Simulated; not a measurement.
# Relaxation around Cr on the Si site in SiC

Cr on the Si site in SiC, a crystal with space group P6₃mc: charge state +1, in a supercell of 108 atoms whose total spin moment was set to 1 μB. The atoms were relaxed with r²SCAN.

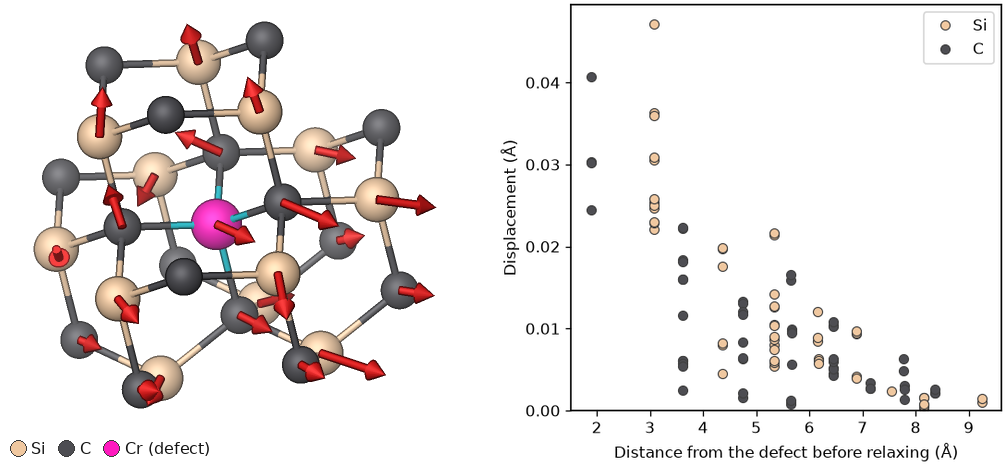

Left: the surroundings of the defect before relaxing, with arrows 32 times as long as the displacements. Right: how far each other atom moves.

The nearest neighbours of the Cr atom are four C. Their distance from it grows from 1.89 to 1.90 Å on average. Most of their motion is sideways. The largest displacement of another atom is 0.05 Å; beyond 4.6 Å, half the shortest distance between a defect and its periodic image, no atom moves by more than 0.03 Å.

The run (relaxation of atoms, r2SCAN, spin-polarised, CrSi53C54, 108 atoms, charge +1, k-mesh 1×1×1, cutoff 500 eV) took 7.7 min on 4 threads of Arm Neoverse V2, shared host.
